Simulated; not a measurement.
# Debugging a many-body input for CdPS3 (C2/m)

A first try at the G0W0 gap of CdPS3 (C2/m), what the program said, and an input that works.

Program: an electronic-structure code. Level of theory: G0W0 on LDA, plane waves, PAW; PAW set soft_1. Results are calculated unless marked as measured.

## (1) The structure

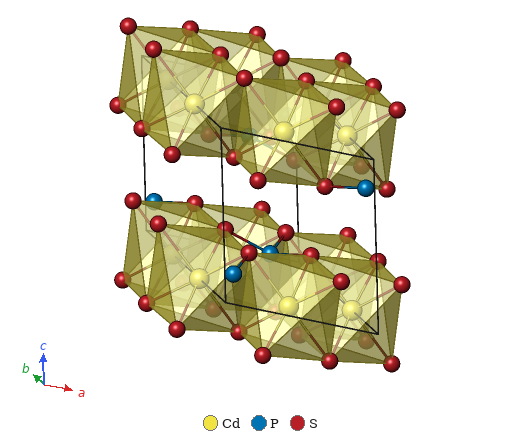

Start, viewed slightly off an axis; cadmium yellow, phosphorus blue, sulfur red. This picture shows the conventional cell, with its axes. Some periodic images of atoms are drawn too.

The structure was relaxed with LDA. The runs that relaxed it are not among those shown.

## (2) First try

input.yaml reads:

```yaml
crystal:
  lattice:
    - [3.0560560242, -5.2941083876, -0.0068012988]
    - [3.0560560242, 5.2941083876, -0.0068012988]
    - [-1.9866565637, 0.0, 6.4138167793]
  atoms:
    - { symbol: Cd, position: [0.3322657876, 0.6677342124, 0.0] }
    - { symbol: Cd, position: [0.6677342124, 0.3322657876, 0.0] }
    - { symbol: P, position: [0.0566823249, 0.0566823249, 0.1739264256] }
    - { symbol: P, position: [0.9433176751, 0.9433176751, 0.8260735744] }
    - { symbol: S, position: [0.4036489818, 0.0852017262, 0.2628028807] }
    - { symbol: S, position: [0.9147982738, 0.5963510182, 0.7371971193] }
    - { symbol: S, position: [0.2349177967, 0.2349177967, 0.7408564285] }
    - { symbol: S, position: [0.7650822033, 0.7650822033, 0.2591435715] }
    - { symbol: S, position: [0.5963510182, 0.9147982738, 0.7371971193] }
    - { symbol: S, position: [0.0852017262, 0.4036489818, 0.2628028807] }
kpoints:
  mp_grid: { grid: [2, 2, 2] }
hamiltonian:
  xc: lda
  pseudopotentials: { kind: paw, paw: { folder: soft_1 }, xc_functional: pbe }
scf:
  occupations: { method: fixed }
gw:
  n_empty_bands: 336
  ecut_chi: 10
  qp_bands: [v3, c3]
  qp_kpoints: band_edges
  screening: { model: contour_deformation }
```

The run is started by

```
$ dft run input.yaml --threads 2 --pin off --max-ram 92160MiB --backend cuda --events-out ev --progress --plain --runs-dir out --devices 1 --max-vram 13GiB
```

Numbers of over 12 decimals in the logs are rounded to 6 here.

Log:

```text
GPUs: using 1 of 1 available (devices: 1).
Engine: dft, x86_64-unknown-linux-gnu
Pseudopotentials: kind: paw
Pseudopotential: Cd, paw, valence charge 20, recommended cutoff 420 eV (normal), soft_1/Cd.paw
Pseudopotential: P, paw, valence charge 5, recommended cutoff 420 eV (normal), soft_1/P.paw
Pseudopotential: S, paw, valence charge 6, recommended cutoff 420 eV (normal), soft_1/S.paw
Functional definition: SPW92
  exchange = slater_x
  correlation = pw_c
device memory: the entry about to start is reckoned to put 2.6 GiB on a device that reports 59.5 GiB free (of which the cap on the GPU budget leaves the run 13.0 GiB)
GPU FFT provider: cuFFT
GPU libraries: cuBLAS 13.8.2, cuFFT 12.4.0, cuSOLVER 12.3.4
Crystal: 10 atoms, lattice volume = 207.396 Å³
Basis set: ecut = 420 eV, 4025 PW (Γ)
Bands: 53, of which v1, the nominal top of the filled ones, is band 43 counted from 1 (42 counted from 0)
Symmetry: 4 space group operations
Space group: C2/m (ITA 12), of the structure as read, at distance tolerance 5.9e-5 Å
k-points: 6 of 8
Non-local potential: Cd, projectors of the file, l = 0: 3, l = 1: 2, l = 2: 2, l = 3: 1
Non-local potential: P, projectors of the file, l = 0: 2, l = 1: 2, l = 2: 1
Non-local potential: S, projectors of the file, l = 0: 2, l = 1: 2, l = 2: 1
PAW form: soft (Blöchl's): semilocal exchange-correlation on the pseudo side does not see the compensation charge
PAW frozen core: Cd, regenerated for the run's functional, and the local potential with it (the file was generated under x = pbe(κ = 0.804, μ = 0.219515), c = pbe(β = 0.066725))
PAW frozen core: P, regenerated for the run's functional, and the local potential with it (the file was generated under x = pbe(κ = 0.804, μ = 0.219515), c = pbe(β = 0.066725))
PAW frozen core: S, regenerated for the run's functional, and the local potential with it (the file was generated under x = pbe(κ = 0.804, μ = 0.219515), c = pbe(β = 0.066725))
PAW one-centre angular grid: Cd, 590 points (default); XC on 64 Gauss nodes
PAW one-centre angular grid: P, 110 points (default); XC on 64 Gauss nodes
PAW one-centre angular grid: S, 110 points (default); XC on 64 Gauss nodes
Initial density: superposition of atomic densities (chi_scale 0.1, normalization cell, long waves kept (reshape's long-wave potential 0.20 eV rms))
Initial wavefunctions: pseudopotential atomic-orbital guess
GPU buffer pool allocated for 91125 grid points (all kernels)
GPU transforms: local potential and band sums: pruned to the plane-wave sphere, on 45×45×45
Functional: x = slater, c = lda
SCF iter   1: F=—  HF=-22911.200587 eV  |F-HF|=—  |Δ(HF+E_count)|=         —  Δρ=4.83e-2  dr2=7.35e0  ethr=3.10e-3  ⟨swp⟩=6.2  Hψ=1410  notcnv=0  defer=41
preconditioner: auto → Resta (q_TF=auto, 2.356 Å⁻¹)  ε∞=4.8  [insulator: Δε(μ)=1.701 eV  Ē_g=11.138 eV  n_scr=42 (ndim 8)  ℏωp=21.6 eV  f_vac=0.014  ε∞_Penn≈4.8]
SCF iter   2: F=—  HF=-22909.263795 eV  |F-HF|=—  |Δ(HF+E_count)|=    1.94e0  Δρ=2.06e-2  dr2=1.06e0  ethr=3.10e-3  ⟨swp⟩=3.0  Hψ=781  notcnv=0  defer=44
SCF iter   3: F=—  HF=-22908.961058 eV  |F-HF|=—  |Δ(HF+E_count)|=   3.03e-1  Δρ=6.62e-3  dr2=9.80e-2  ethr=1.23e-3  ⟨swp⟩=3.0  Hψ=395  notcnv=0  defer=48
SCF iter   4: F=—  HF=-22908.940289 eV  |F-HF|=—  |Δ(HF+E_count)|=   2.08e-2  Δρ=1.56e-3  dr2=5.25e-3  ethr=1.14e-4  ⟨swp⟩=3.0  Hψ=537  notcnv=0  defer=48
SCF iter   5: F=—  HF=-22908.940194 eV  |F-HF|=—  |Δ(HF+E_count)|=   9.46e-5  Δρ=4.52e-4  dr2=9.20e-4  ethr=6.11e-6  ⟨swp⟩=3.8  Hψ=715  notcnv=0  defer=48
SCF iter   6: F=—  HF=-22908.940102 eV  |F-HF|=—  |Δ(HF+E_count)|=   9.25e-5  Δρ=1.60e-4  dr2=7.61e-5  ethr=1.07e-6  ⟨swp⟩=2.0  Hψ=405  notcnv=0  defer=48
SCF iter   7: F=—  HF=-22908.940130 eV  |F-HF|=—  |Δ(HF+E_count)|=   2.85e-5  Δρ=5.70e-5  dr2=6.73e-6  ethr=8.85e-8  ⟨swp⟩=2.3  Hψ=514  notcnv=0  defer=48
[...]
NSCF: frozen V_eff on 6 k-points
[...]
device memory: the entry about to start is reckoned to put 3.2 GiB on a device that reports 57.1 GiB free (of which the cap on the GPU budget leaves the run 13.0 GiB)
NSCF: frozen V_eff on 6 k-points
G₀W₀ screening: q 1/6
[... further progress lines ...]
device memory: the entry about to start is reckoned to put 1.1 GiB on a device that reports 60.8 GiB free (of which the cap on the GPU budget leaves the run 13.0 GiB)
NSCF: frozen V_eff on 1 k-points
device memory: the entry about to start is reckoned to put 1.1 GiB on a device that reports 60.8 GiB free (of which the cap on the GPU budget leaves the run 13.0 GiB)
NSCF: frozen V_eff on 1 k-points
device memory: the entry about to start is reckoned to put 1.1 GiB on a device that reports 60.8 GiB free (of which the cap on the GPU budget leaves the run 13.0 GiB)
NSCF: frozen V_eff on 1 k-points
SCF converged after 9 iterations
Free energy (F): -22908.940130 eV
Harris-Foulkes:  -22908.940130 eV  (|F-HF|=4.64e-8)
Internal energy: -22908.940130 eV  (E = F + TS)
E sigma→0 (E₀):  -22908.940130 eV
Fermi energy:    6.676874 eV
--- Per-component energies (eV) ---
  E_band       = -1031.326512
  E_kinetic    = 1664.511299
  E_local      = -10375.651189  (includes V_loc(G=0)·N_el)
  E_nonlocal   = 536.056269
  E_hartree    = 4677.617237
  E_xc         = -986.981130
  E_vxc        = -1015.136390  (∫ρ·V_xc dr)
  E_paw        = -12446.843991  (= ΣΔE_a)
  E_vpaw       = -1196.328069  (= ΣTr[D̂ρ^β])
  E_aug_tail   = 0.000545  (compensation charges beyond the density's cutoff)
  E_ewald      = -5980.336200
  E_core_change = 2.687028  (= ΣΔE_core)
  E_smearing   = -0.000000  (= −TS)
  E_closure    = 0.000000  (closes the sum)
  Σ components = -22908.940130   (vs F -22908.940130, Δ=0.00e0)
--- Band table (eV; the first three rows and the last of 6) ---
  k-point 0: bands = [... 39 lower, 5.5024, 5.6151, 6.1328, 6.1926, 8.4402, 9.7686, 9.9484, 10.1802, ... 6 higher]
  k-point 1: bands = [... 39 lower, 5.4383, 5.5365, 6.2592, 6.2621, 9.0725, 9.4500, 10.0924, 10.2945, ... 6 higher]
  k-point 2: bands = [... 39 lower, 5.5380, 5.6626, 5.9385, 6.4284, 9.4357, 9.5604, 9.9260, 10.0037, ... 6 higher]
  k-point 5: bands = [... 39 lower, 5.2059, 5.7887, 6.1095, 6.3146, 9.5443, 9.6699, 10.0301, 10.1467, ... 6 higher]
--- G₀W₀: contour deformation, 7 samples at zero and on the imaginary axis and 1 off it, 8 q-points, 336 empty bands' worth ---
  eigenvalues of the whole cell's RPA ε∞ on this k-mesh (on a slab, of 1 + 4πα/V) = 6.1388, 9.5106, 9.5178; static W/v taken at q = 0 is 0.117062
  gw.qp_kpoints: band_edges: 6 of 6 stored k-points solved, in 1 pass; an edge of the gap read off the rows below is read off those points alone
    ik  band        ε_KS         Σx   Σc(E_QP)       V_xc       Z   E_QP_lin       E_QP  E_QP is
     0    41      5.6151   -18.6324     2.9401   -15.7137  0.7980     5.6364     5.6364  root
     0    42      6.1328   -19.4992     2.7720   -16.7312  0.8039     6.1368     6.1368  root
     0    43      6.1926   -19.5984     2.7601   -16.8534  0.8053     6.2078     6.2078  root
     0    44      8.4402    -9.9410    -3.5059   -15.0045  0.8180    10.0335     9.9978  root
     0    45      9.7686    -9.6614    -3.8624   -15.1086  0.8082    11.4027    11.3533  root
     0    46      9.9484    -8.1667    -3.7081   -13.3043  0.8097    11.4135    11.3779  root
     1    41      5.5365   -18.7344     2.9783   -15.7258  0.7973     5.5062     5.5062  root
     1    42      6.2592   -19.5713     2.7189   -16.8811  0.8063     6.2879     6.2879  root
     1    43      6.2621   -19.5984     2.7321   -16.8996  0.8055     6.2955     6.2955  root
     1    44      9.0725   -10.3349    -3.5160   -15.4672  0.8128    10.7325    10.6887  root
     1    45      9.4500    -9.3122    -3.7357   -14.5427  0.8117    10.9831    10.9448  root
     1    46     10.0924    -8.7558    -3.8069   -14.0593  0.8065    11.6322    11.5889  root
     2    41      5.6626   -18.4374     2.9346   -15.4973  0.7973     5.6572     5.6572  root
     2    42      5.9385   -18.8961     2.6532   -16.2650  0.8040     5.9605     5.9606  root
[...]
5    42      6.1095   -18.7710     2.5354   -16.3070  0.8066     6.1808     6.1809  root
     5    43      6.3146   -19.4705     2.8651   -16.5443  0.8031     6.2535     6.2535  root
     5    44      9.5443    -9.4082    -3.5575   -14.6307  0.8157    11.2553    11.2093  root
     5    45      9.6699    -9.6979    -3.6774   -14.8552  0.8084    11.1903    11.1497  root
     5    46     10.0301    -9.7907    -3.7534   -15.0251  0.8037    11.5544    11.5111  root
```

It took 10 s on 1 × NVIDIA H100 80GB HBM3 (shared by 6 runs) with 2 threads of AMD EPYC 7R13 (Zen 3), shared host; peak memory 1.3 GiB.

**What went wrong?**

The run ended normally, though the input holds a fault or crude settings.

The fault: screening cutoff of 10 eV. Nearly all local fields and short-range correlation are left out.

It printed a gap of 3.32 eV, which is an artefact of the settings.

## (3) A better input

G0W0 replaces the xc potential by the self-energy, built once from these orbitals. Only a window of levels is corrected, while the sums run over the empty bands that the input names. This step takes PAW set soft_1 files.

Edit input.yaml of step 2 so:

```diff
@@ -17,3 +17,3 @@
 kpoints:
-  mp_grid: { grid: [2, 2, 2] }
+  mp_grid: { grid: [4, 4, 2] }
 hamiltonian:
@@ -24,4 +24,4 @@
 gw:
-  n_empty_bands: 336
-  ecut_chi: 10
+  n_empty_bands: 402
+  ecut_chi: 90
   qp_bands: [v3, c3]
```

Log:

```text
GPUs: using 1 of 1 available (devices: 1).
[...]
GPU FFT provider: cuFFT
GPU libraries: cuBLAS 13.8.2, cuFFT 12.4.0, cuSOLVER 12.3.4
Crystal: 10 atoms, lattice volume = 207.396 Å³
Basis set: ecut = 420 eV, 4025 PW (Γ)
Bands: 53, of which v1, the nominal top of the filled ones, is band 43 counted from 1 (42 counted from 0)
Symmetry: 4 space group operations
[...]
k-points: 14 of 32
[...]
GPU buffer pool allocated for 91125 grid points (all kernels)
[...]
SCF iter   1: F=—  HF=-22911.362419 eV  |F-HF|=—  |Δ(HF+E_count)|=         —  Δρ=4.82e-2  dr2=7.33e0  ethr=3.10e-3  ⟨swp⟩=6.1  Hψ=3324  notcnv=0  defer=105
[...]
SCF iter   9: F=-22909.104734 eV  HF=-22909.104734 eV  |F-HF|=4.30e-9  |Δ(HF+E_count)|=   1.26e-7  Δρ=2.10e-6  dr2=1.43e-8  ethr=1.16e-10  ⟨swp⟩=15.4  Hψ=3585  notcnv=0
SCF 1 converged in 9 iterations: F = -22909.104734 eV  dr2 = 1.43e-8
[...]
0    41      5.6029   -18.4854     2.3533   -15.7164  0.7504     5.1843     5.1872  root
     0    42      6.1208   -19.3310     2.2125   -16.7353  0.7573     5.7356     5.7376  root
     0    43      6.1803   -19.4139     2.1797   -16.8577  0.7577     5.8018     5.8038  root
     0    44      8.4396   -10.2216    -3.9719   -15.0040  0.7906     9.2569     9.2501  root
     0    45      9.7666    -9.8515    -4.3679   -15.1141  0.7714    10.6736    10.6612  root
     0    46      9.9494    -8.2634    -4.2656   -13.3069  0.7774    10.7360    10.7272  root
     1    41      5.5259   -18.6436     2.4689   -15.7348  0.7484     5.0827     5.0860  root
     1    42      6.2472   -19.3989     2.1460   -16.8853  0.7588     5.8777     5.8795  root
[...]
13    43      6.2995   -19.2913     2.3209   -16.5480  0.7550     5.8744     5.8770  root
    13    44      9.5446    -9.6185    -4.1640   -14.6344  0.7885    10.4052    10.3964  root
    13    45      9.6633    -9.7596    -4.2347   -14.8491  0.7691    10.5294    10.5181  root
    13    46     10.0227    -9.8442    -4.3335   -15.0249  0.7640    10.8824    10.8699  root
[key lines of the parts left out:]
SCF converged after 9 iterations
Free energy (F): -22909.104734 eV
Fermi energy:    6.662226 eV
```

The job ended after 44 s (1 × NVIDIA H100 80GB HBM3 (shared by 6 runs) with 2 threads; peak memory 1.9 GiB).

This step gave:

| Property | Result |
| --- | --- |
| bands summed | 445 |
| RPA ε∞ on this mesh (eigenvalues) | 4.994, 7.297, 7.304 |
| plane waves in the screening matrix | 409 |
| q-points in the mesh | 32 |
| G0W0 gap on the mesh | 2.975 eV |
| k of the valence top | -0.5, -0.5, 0 |
| k of the conduction bottom | 0, 0, 0 |
| starting gap on the mesh | 1.777 eV |
| Z at the valence top | 0.7582 |
| Z at the conduction bottom | 0.7906 |
| least direct G0W0 gap on the computed points | 3.446 eV |

The gap on the mesh goes from 1.78 eV to 2.98 eV, a correction of +1.20 eV. Between the two edge states, bare exchange in place of the xc potential would open the gap by 7.35 eV, and correlation takes back 6.15 eV.

## (4) Results

```yaml
first_try: converged after 10 s
better_run: G0W0 gap on the mesh 2.98 eV (4×4×2 mesh, 402 empty bands, screening to 90 eV, PAW set soft_1 files)
```

What this shows: The second run differs in: mesh, empty bands and screening cutoff (eV). Bands and cutoff are finite, so the gap is not at the basis limit. The miss can reach some tenths of an eV and take either sign; the mesh is an error of its own. The 4×4×2 mesh is coarse for this cell (its supercell is 13 Å along the shortest edge). The RPA ε∞ on it, from the LDA start, is 4.99 and 7.30; such meshes misread the long-range screening, most where the gap is narrow. The many-body steps are scalar-relativistic: spin-orbit coupling is not in them.

[Paths, hosts, dates, memory and timing lines, banners, echoed tables and standing remarks are left out of the program output.]

[Logs are printed without paths, hosts, clocks, repeated set-up lines and the standing remarks that a program may print on its own settings, such as how far it seeks lower states.]

[Runs of the session that timed out or met a known fault of the program may be left out.]

[Cells called generated may have been cut or substituted from an entry of the Crystallography Open Database or the Materials Project.]

[Hosts, paths, dates, database ids (printed as entryN), source tags and the programs' standing remarks are cut or masked in the printed files.]
